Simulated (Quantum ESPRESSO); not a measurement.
## Tuning a hybrid functional on ZnSe (Stilleite)

How does the gap of ZnSe (Stilleite) depend on the share of exact exchange in a hybrid functional?

Calculated with Quantum ESPRESSO 7.5; DFT PBE, scalar-relativistic, plane waves, PseudoDojo norm-conserving pseudopotentials, table sr-pbe-0.4.1-standard, in the first sound run; inputs show where later runs differ.

## 1. The structure

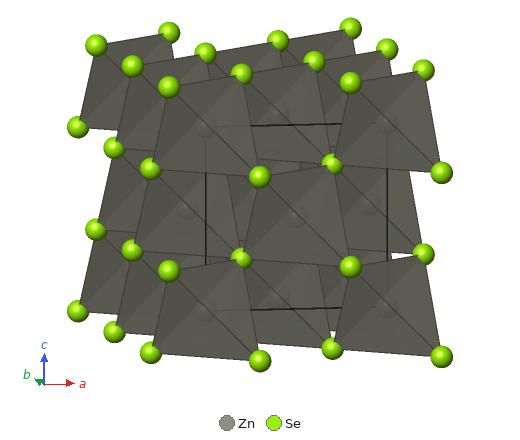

The starting structure, seen slightly off an axis (zinc grey, selenium green). 1×2×1 cells are drawn. This picture shows the conventional cell, with its axes. Some periodic images of atoms are drawn too.

Coordinates:

```cif
data_structure
_symmetry_space_group_name_H-M 'F-43m'
_symmetry_Int_Tables_number 216
_cell_length_a 5.6676
_cell_length_b 5.6676
_cell_length_c 5.6676
_cell_angle_alpha 90.000
_cell_angle_beta 90.000
_cell_angle_gamma 90.000
_cell_volume 182.05
loop_
_atom_site_label
_atom_site_type_symbol
_atom_site_symmetry_multiplicity
_atom_site_Wyckoff_symbol
_atom_site_fract_x
_atom_site_fract_y
_atom_site_fract_z
_atom_site_occupancy
Zn1 Zn 4 a 0.00000 0.00000 0.00000 1
Se1 Se 4 c 0.25000 0.25000 0.25000 1
```

## 2. Ground state

The semilocal ground state, on a finer mesh, as the point of departure.

Input file scf.in:

```
&control
   calculation = 'scf'
   prefix = 'x'
   outdir = './tmp'
   pseudo_dir = './pseudo'
   tprnfor = .true.
   tstress = .true.
/
&system
   ibrav = 0
   nat = 2
   ntyp = 2
   ecutwfc = 86.0
   occupations = 'fixed'
   nbnd = 20
/
&electrons
   conv_thr = 1.0d-12
   mixing_beta = 0.7
   electron_maxstep = 100
/
ATOMIC_SPECIES
 Zn     65.3800  Zn.upf
 Se     78.9710  Se.upf
CELL_PARAMETERS angstrom
     0.000000000    2.833800000    2.833800000
     2.833800000    0.000000000    2.833800000
     2.833800000    2.833800000    0.000000000
ATOMIC_POSITIONS crystal
 Zn     0.000000000   0.000000000   0.000000000
 Se     0.750000000   0.750000000   0.750000000
K_POINTS automatic
 8 8 8 0 0 0
```

Command:

```
$ OMP_NUM_THREADS=1 mpirun -n 4 pw.x -nk 4 -in scf.in > scf.out
```

What it wrote:

```text
Program PWSCF v.7.5

     This program is part of the open-source Quantum ESPRESSO suite
     for quantum simulation of materials; please cite
         "P. Giannozzi et al., J. Phys.:Condens. Matter 21 395502 (2009);
         "P. Giannozzi et al., J. Phys.:Condens. Matter 29 465901 (2017);
         "P. Giannozzi et al., J. Chem. Phys. 152 154105 (2020);
     in publications or presentations arising from this work. More details at

     Message from routine setup:
     using ibrav=0 with symmetry is DISCOURAGED, use correct ibrav instead

     G-vector sticks info
     --------------------
     sticks:   dense  smooth     PW     G-vecs:    dense   smooth      PW
     Sum        1369    1369    397                33079    33079    5161

     Using Slab Decomposition

     bravais-lattice index     =            0
     lattice parameter (alat)  =       7.5733  a.u.
     unit-cell volume          =     307.1384 (a.u.)^3
     number of atoms/cell      =            2
     number of atomic types    =            2
     number of electrons       =        36.00
     number of Kohn-Sham states=           20
     kinetic-energy cutoff     =      86.0000  Ry
     charge density cutoff     =     344.0000  Ry
     scf convergence threshold =      1.0E-12
     mixing beta               =       0.7000
     number of iterations used =            8  plain     mixing
     Exchange-correlation= PBE
                           (   1   4   3   4   0   0   0)

     celldm(1)=   7.573263  celldm(2)=   0.000000  celldm(3)=   0.000000
     celldm(4)=   0.000000  celldm(5)=   0.000000  celldm(6)=   0.000000

     crystal axes: (cart. coord. in units of alat)
               a(1) = (   0.000000   0.707107   0.707107 )
               a(2) = (   0.707107   0.000000   0.707107 )
               a(3) = (   0.707107   0.707107   0.000000 )

     reciprocal axes: (cart. coord. in units 2 pi/alat)
               b(1) = ( -0.707107  0.707107  0.707107 )
               b(2) = (  0.707107 -0.707107  0.707107 )
               b(3) = (  0.707107  0.707107 -0.707107 )

     PseudoPot. # 1 for Zn read from file:
     ./pseudo/Zn.upf
     Pseudo is Norm-conserving + core correction, Zval = 20.0
     Using radial grid of 1326 points,  6 beta functions with:
                l(1) =   0
                l(2) =   0
                l(3) =   1
                l(4) =   1
                l(5) =   2
                l(6) =   2

     PseudoPot. # 2 for Se read from file:
     ./pseudo/Se.upf
     Pseudo is Norm-conserving + core correction, Zval = 16.0
     Using radial grid of 1214 points,  6 beta functions with:
                l(1) =   0
                l(2) =   0
                l(3) =   1
                l(4) =   1
                l(5) =   2
                l(6) =   2

     atomic species   valence    mass     pseudopotential
     Zn               20.00    65.38000     Zn( 1.00)
     Se               16.00    78.97100     Se( 1.00)

     24 Sym. Ops. (no inversion) found

   Cartesian axes

     site n.     atom                  positions (alat units)
         1        Zn     tau(   1) = (   0.0000000   0.0000000   0.0000000  )
         2        Se     tau(   2) = (   1.0606602   1.0606602   1.0606602  )

     number of k points=    29
                       cart. coord. in units 2pi/alat
        k(    1) = (   0.0000000   0.0000000   0.0000000), wk =   0.0039062
        k(    2) = (   0.0883883   0.0883883  -0.0883883), wk =   0.0312500
        k(    3) = (   0.1767767   0.1767767  -0.1767767), wk =   0.0312500
        k(    4) = (   0.2651650   0.2651650  -0.2651650), wk =   0.0312500
        k(    5) = (  -0.3535534  -0.3535534   0.3535534), wk =   0.0156250
        k(    6) = (   0.1767767   0.0000000   0.0000000), wk =   0.0234375
        k(    7) = (   0.2651650   0.0883883  -0.0883883), wk =   0.0937500
        k(    8) = (   0.3535534   0.1767767  -0.1767767), wk =   0.0937500
        k(    9) = (  -0.2651650  -0.4419417   0.4419417), wk =   0.0937500
        k(   10) = (  -0.1767767  -0.3535534   0.3535534), wk =   0.0937500
        k(   11) = (  -0.0883883  -0.2651650   0.2651650), wk =   0.0937500
        k(   12) = (   0.0000000  -0.1767767   0.1767767), wk =   0.0468750
        k(   13) = (   0.3535534   0.0000000   0.0000000), wk =   0.0234375
        k(   14) = (   0.4419417   0.0883883  -0.0883883), wk =   0.0937500
        k(   15) = (  -0.1767767  -0.5303301   0.5303301), wk =   0.0937500
        k(   16) = (  -0.0883883  -0.4419417   0.4419417), wk =   0.0937500
[...]
k(   22) = (   0.3535534   0.1767767   0.0000000), wk =   0.0937500
        k(   23) = (  -0.2651650  -0.4419417   0.6187184), wk =   0.1875000
        k(   24) = (  -0.1767767  -0.3535534   0.5303301), wk =   0.0937500
        k(   25) = (  -0.1767767  -0.5303301   0.7071068), wk =   0.0937500
        k(   26) = (  -0.0883883  -0.4419417   0.6187184), wk =   0.1875000
        k(   27) = (   0.0000000  -0.3535534   0.5303301), wk =   0.0937500
        k(   28) = (  -0.7071068   0.1767767  -0.0000000), wk =   0.0468750
        k(   29) = (  -0.7071068   0.3535534   0.0000000), wk =   0.0234375

     Dense  grid:    33079 G-vectors     FFT dimensions: (  45,  45,  45)

     Initial potential from superposition of free atoms

     starting charge      35.9998, renormalised to      36.0000
     Starting wfcs are   19 randomized atomic wfcs +    1 random wfcs

     per-process dynamical memory:    36.0 Mb

     Self-consistent Calculation

     iteration #  1     ecut=    86.00 Ry     beta= 0.70
     Davidson diagonalization with overlap
     ethr =  1.00E-02,  avg # of iterations =  4.7

     Threshold (ethr) on eigenvalues was too large:
     Diagonalizing with lowered threshold

     Davidson diagonalization with overlap
     ethr =  1.93E-04,  avg # of iterations =  2.7

     total energy              =    -660.63446945 Ry
     estimated scf accuracy    <       0.06808265 Ry

     iteration #  2     ecut=    86.00 Ry     beta= 0.70
     Davidson diagonalization with overlap
     ethr =  1.89E-04,  avg # of iterations =  2.2

     total energy              =    -660.65323574 Ry
     estimated scf accuracy    <       0.03009825 Ry

     iteration #  3     ecut=    86.00 Ry     beta= 0.70
     Davidson diagonalization with overlap
     ethr =  8.36E-05,  avg # of iterations =  2.0

     total energy              =    -660.65994958 Ry
     estimated scf accuracy    <       0.00040780 Ry

     iteration #  4     ecut=    86.00 Ry     beta= 0.70
     Davidson diagonalization with overlap
     ethr =  1.13E-06,  avg # of iterations =  2.8

     total energy              =    -660.66001421 Ry
     estimated scf accuracy    <       0.00003952 Ry

     iteration #  5     ecut=    86.00 Ry     beta= 0.70
     Davidson diagonalization with overlap
     ethr =  1.10E-07,  avg # of iterations =  2.0

     total energy              =    -660.66001883 Ry
     estimated scf accuracy    <       0.00000136 Ry

     iteration #  6     ecut=    86.00 Ry     beta= 0.70
     Davidson diagonalization with overlap
     ethr =  3.77E-09,  avg # of iterations =  2.8

     total energy              =    -660.66001938 Ry
     estimated scf accuracy    <       0.00000017 Ry

     iteration #  7     ecut=    86.00 Ry     beta= 0.70
     Davidson diagonalization with overlap
     ethr =  4.72E-10,  avg # of iterations =  2.1

     total energy              =    -660.66001942 Ry
     estimated scf accuracy    <          3.2E-09 Ry

     iteration #  8     ecut=    86.00 Ry     beta= 0.70
     Davidson diagonalization with overlap
     ethr =  8.77E-12,  avg # of iterations =  3.1

     total energy              =    -660.66001942 Ry
     estimated scf accuracy    <          2.2E-09 Ry

     iteration #  9     ecut=    86.00 Ry     beta= 0.70
     Davidson diagonalization with overlap
     ethr =  6.20E-12,  avg # of iterations =  2.0

     total energy              =    -660.66001942 Ry
     estimated scf accuracy    <          3.3E-10 Ry

     iteration # 10     ecut=    86.00 Ry     beta= 0.70
     Davidson diagonalization with overlap
     ethr =  9.07E-13,  avg # of iterations =  2.0

     End of self-consistent calculation

          k = 0.0000 0.0000 0.0000 (  4111 PWs)   bands (ev):

  -116.8559 -71.0160 -71.0160 -71.0160 -38.5346 -38.5346 -38.5346 -38.5298
   -38.5298  -4.8766   1.8456   1.8456   1.8456   2.2143   2.2143   8.3828
     8.3828   8.3828   9.6723  14.1996

          k = 0.0884 0.0884-0.0884 (  4147 PWs)   bands (ev):

  -116.8559 -71.0161 -71.0160 -71.0160 -38.5346 -38.5346 -38.5346 -38.5298
   -38.5298  -4.7761   1.8526   1.8615   1.8615   2.2130   2.2130   7.0676
     8.2313   8.2313  10.6580  14.1388

          k = 0.1768 0.1768-0.1768 (  4140 PWs)   bands (ev):

  -116.8559 -71.0161 -71.0160 -71.0160 -38.5346 -38.5345 -38.5345 -38.5298
   -38.5298  -4.5151   1.8963   1.8963   1.9080   2.2146   2.2146   5.3412
     7.9073   7.9073  11.1341  14.9507

          k = 0.2652 0.2652-0.2652 (  4158 PWs)   bands (ev):

  -116.8559 -71.0161 -71.0161 -71.0161 -38.5346 -38.5345 -38.5345 -38.5298
   -38.5298  -4.2220   1.9241   1.9241   2.1027   2.2253   2.2253   3.9011
     7.6250   7.6250  11.0151  14.8465

          k =-0.3536-0.3536 0.3536 (  4140 PWs)   bands (ev):

  -116.8559 -71.0161 -71.0161 -71.0161 -38.5346 -38.5345 -38.5345 -38.5298
   -38.5298  -4.0888   1.9331   1.9331   2.2330   2.2330   2.3741   3.1625
     7.5169   7.5169  10.9310  14.7783

          k = 0.1768 0.0000 0.0000 (  4124 PWs)   bands (ev):

  -116.8559 -71.0161 -71.0160 -71.0160 -38.5346 -38.5346 -38.5346 -38.5298
   -38.5298  -4.7425   1.8375   1.8755   1.8755   2.2030   2.2214   7.0656
     7.9598   7.9598  11.1009  13.4540

          k = 0.2652 0.0884-0.0884 (  4125 PWs)   bands (ev):

  -116.8559 -71.0161 -71.0161 -71.0161 -38.5347 -38.5345 -38.5345 -38.5298
   -38.5298  -4.5342   1.8548   1.9125   1.9163   2.1978   2.2278   5.7786
     7.5804   7.6277  11.8102  13.3946

          k = 0.3536 0.1768-0.1768 (  4146 PWs)   bands (ev):

  -116.8559 -71.0161 -71.0161 -71.0161 -38.5346 -38.5345 -38.5345 -38.5298
   -38.5298  -4.2475   1.9106   1.9452   2.0227   2.2177   2.2352   4.3666
     7.1900   7.3177  11.8152  14.1395

          k =-0.2652-0.4419 0.4419 (  4138 PWs)   bands (ev):

[...]
6.8355   7.2863  11.7169  14.2747

          k =-0.1768-0.3536 0.3536 (  4137 PWs)   bands (ev):

[...]
6.7180   7.4959  11.7579  14.4493

          k =-0.0884-0.2652 0.2652 (  4133 PWs)   bands (ev):

[...]
6.9160   7.8566  11.8549  14.5857

          k = 0.0000-0.1768 0.1768 (  4127 PWs)   bands (ev):

[...]
7.4976   8.1799  11.4619  13.9550

          k = 0.3536 0.0000 0.0000 (  4088 PWs)   bands (ev):

[...]
7.1364   7.1364  12.3139  12.4162

          k = 0.4419 0.0884-0.0884 (  4116 PWs)   bands (ev):

[...]
6.5947   6.8310  12.1661  12.8463

          k =-0.1768-0.5303 0.5303 (  4143 PWs)   bands (ev):

[...]
5.9455   6.7962  12.1421  13.9836

          k =-0.0884-0.4419 0.4419 (  4137 PWs)   bands (ev):

[...]
5.5862   7.0459  12.3358  14.5501

          k = 0.0000-0.3536 0.3536 (  4147 PWs)   bands (ev):

[...]
k = 0.5303-0.0000 0.0000 (  4112 PWs)   bands (ev):

[...]
k =-0.0884-0.6187 0.6187 (  4135 PWs)   bands (ev):

[...]
k = 0.0000-0.5303 0.5303 (  4149 PWs)   bands (ev):

[...]
k =-0.7071 0.0000 0.0000 (  4136 PWs)   bands (ev):

[...]
k = 0.3536 0.1768 0.0000 (  4140 PWs)   bands (ev):

[...]
6.6535   7.4603  12.5257  13.2770

          k =-0.2652-0.4419 0.6187 (  4138 PWs)   bands (ev):

[...]
6.1145   7.1020  12.6481  13.9461

          k =-0.1768-0.3536 0.5303 (  4136 PWs)   bands (ev):

[...]
5.9793   6.9224  12.6161  13.9397

          k =-0.1768-0.5303 0.7071 (  4134 PWs)   bands (ev):

[...]
6.0297   6.4771  12.5408  12.8210

          k =-0.0884-0.4419 0.6187 (  4141 PWs)   bands (ev):

  -116.8559 -71.0161 -71.0161 -71.0161 -38.5346 -38.5344 -38.5343 -38.5298
   -38.5297  -3.8597   1.9494   2.0364   2.1487   2.2240   2.4597   3.7132
     5.5085   6.3272  12.7602  13.9868

          k = 0.0000-0.3536 0.5303 (  4146 PWs)   bands (ev):

  -116.8559 -71.0161 -71.0161 -71.0161 -38.5346 -38.5345 -38.5343 -38.5298
   -38.5297  -3.9020   1.9586   2.0105   2.1737   2.2104   2.4165   3.7952
     5.3980   6.6318  13.0398  14.4010

          k =-0.7071 0.1768-0.0000 (  4140 PWs)   bands (ev):

  -116.8559 -71.0161 -71.0161 -71.0161 -38.5347 -38.5344 -38.5343 -38.5299
   -38.5297  -3.8186   1.9214   2.0729   2.1173   2.2444   2.4564   3.6664
     5.9039   5.9505  12.2643  12.6758

          k =-0.7071 0.3536 0.0000 (  4156 PWs)   bands (ev):

  -116.8559 -71.0161 -71.0161 -71.0161 -38.5346 -38.5345 -38.5343 -38.5298
   -38.5297  -3.8161   1.9624   2.0530   2.1818   2.1855   2.5150   3.7042
     5.6258   5.7262  13.8688  13.9393

     highest occupied, lowest unoccupied level (ev):     8.3828    9.6723

!    total energy              =    -660.66001942 Ry
     estimated scf accuracy    <          4.3E-13 Ry

     The total energy is the sum of the following terms:
     one-electron contribution =    -488.46320751 Ry
     hartree contribution      =     249.94672155 Ry
     xc contribution           =     -93.40040378 Ry
     ewald contribution        =    -328.74312968 Ry

     convergence has been achieved in  10 iterations

     Forces acting on atoms (cartesian axes, Ry/au):

     atom    1 type  1   force =     0.00000000    0.00000000    0.00000000
     atom    2 type  2   force =     0.00000000    0.00000000    0.00000000

     Total force =     0.000000     Total SCF correction =     0.000000

     Computing stress (Cartesian axis) and pressure

          total   stress  (Ry/bohr**3)                   (kbar)     P=       20.22
   0.00013747  -0.00000000  -0.00000000           20.22       -0.00       -0.00
  -0.00000000   0.00013747  -0.00000000           -0.00       20.22       -0.00
  -0.00000000  -0.00000000   0.00013747           -0.00       -0.00       20.22

     Writing all to output data dir ./tmp/x.save/ :
     XML data file, charge density, pseudopotentials, collected wavefunctions

   JOB DONE.
```

Wall time 12 s (4 MPI ranks of Intel Xeon Platinum 8375C at 2.90GHz (Ice Lake), shared host); peak memory 0.09 GiB; 46 s of CPU time.

Numbers from this step:

| Item | Value |
| --- | --- |
| free energy | -8988.7375 eV |
| energy per atom | -4494.3687 eV |
| volume per atom | 22.76 Å³ |
| pressure | 2.022 GPa |
| gap on the ground-state mesh | 1.290 eV |

At this level the gap is 1.29 eV on the k-mesh of the self-consistent run, which can miss the band edges.

(Continued in part 2 of 3.)

[Launcher and loader lines and one remark on files are left out of these logs.]

[Logs are printed without paths, hosts, clocks, repeated set-up lines and the standing remarks that a program may print on its own settings, such as how far it seeks lower states.]

[Hosts, paths, dates, database ids (printed as entryN), source tags and the programs' standing remarks are cut or masked in the printed files.]
